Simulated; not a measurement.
**Single-point calculation of C2H2B**

System: C2H2B, multiplicity 2, SMILES B1[C]=C1.
Method: UKS wB97M-V/def2-TZVPP.

The geometry is a minimum found at another level. The geometry comes from this level: PBE0-D4/def2-TZVP.

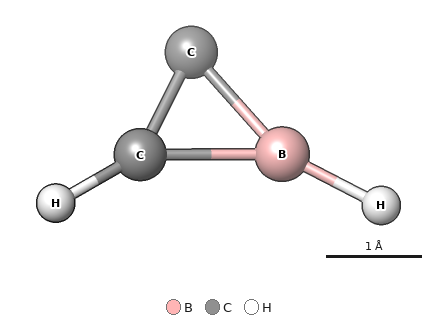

Figure 1. The structure (ball-and-stick view, seen at a tilt).

## Summary

- outcome: converged
- total energy: −2778.6024 eV
- ⟨S²⟩: 0.754
- SCF solution under orbital rotations: stable
- hardware: 2 threads of Arm Neoverse V2, 23 GiB of memory available, shared host
- wall time: 4.4 s (CPU time 8.5 s)
- peak memory: 0.27 GiB

## The input
```yaml
crystal:
  periodic: [false, false, false]
  atoms:
    - {symbol: B, position_ang: [-0.688583, -0.301684, -0.136469]}
    - {symbol: C, position_ang: [0.422117, -0.891640, 0.635498]}
    - {symbol: C, position_ang: [0.666749, 0.301454, 0.127358]}
    - {symbol: H, position_ang: [-1.759457, -0.229986, -0.625950]}
    - {symbol: H, position_ang: [1.359185, 1.121856, -0.000437]}
basis:
  gaussian: {orbitals: def2-TZVPP}
magnetization: {spin_polarized: true, initial_magnetization: 1}
hamiltonian: {xc: {name: wB97M-V}}
```

Command:
```bash
dft run in.yaml --threads 2 --pin off --events-out ev --progress --plain --max-ram 4352MiB
```

## Output
```
Functional definition: wB97M-V
  name "wB97M-V"
  cite "Mardirossian & Head-Gordon, J. Chem. Phys. 144, 214110 (2016) doi:10.1063/1.4952647"
  cite "Becke, J. Chem. Phys. 107, 8554 (1997) doi:10.1063/1.475007"
  cite "Vydrov & Van Voorhis, J. Chem. Phys. 133, 244103 (2010) doi:10.1063/1.3521275"
  # Of w^i u^j: cxij and so on, Table III.
  parameter omega = 0.3/bohr
  parameter cx = 0.15
  parameter cx01 = 1.007
  parameter cx10 = 0.259
  parameter css00 = 0.443
  parameter css04 = -1.437
  parameter css10 = -4.535
  parameter css20 = -3.390
  parameter css43 = 4.278
  parameter cos00 = 1.000
  parameter cos10 = 1.358
  parameter cos20 = 2.924
  parameter cos21 = -8.812
  parameter cos60 = -1.390
  parameter cos61 = 9.142
  parameter b = 6.0
  parameter c = 0.01
  gx(w, u) = 1 - cx + cx01*u + cx10*w
  gss(w, u) = css00 + css04*u^4 + css10*w + css20*w^2 + css43*w^4*u^3
  gos(w, u) = cos00 + cos10*w + (cos20 + cos21*u)*w^2 + (cos60 + cos61*u)*w^6
  exchange = spin_sum(e_x_unif_sr(omega)*gx(b97_w, b97_u_x)) + cx*exact_x_sr(omega) + exact_x_lr(omega)
  correlation = spin_sum(e_c_pw_mod_same_spin*gss(b97_w, b97_u_same))
      + integral(e_c_pw_mod_opposite_spin*gos(b97_w_opposite, b97_u_opposite)) + vv10(b, c)
647 factors; their error is unknown
166 factors; integrals over basis functions are off by at most 1.3e-5 eV
mean field evaluation 1: about -2775.8414 eV, gradient 2.4e1 eV
mean field evaluation 2: about -2777.3845 eV, gradient 1.6e1 eV
mean field evaluation 4: about -2778.5914 eV, gradient 1.1e0 eV
mean field evaluation 8: about -2778.6019 eV, gradient 2.9e-1 eV
mean field evaluation 16: about -2778.6024 eV, gradient 7.7e-5 eV
mean field -2778.60236542 eV, -102.1117535248 hartree, gradient 7.7e-5 eV, S^2 0.753611; 0 other end points of the search recorded, 0 dependent functions left out
reference -2778.60240675 eV, -102.1117550436 hartree; 10, 9 occupied and 111, 112 virtual orbitals, 647 factors
Total energy: -2778.60240675 eV, -102.1117550436 hartree
```
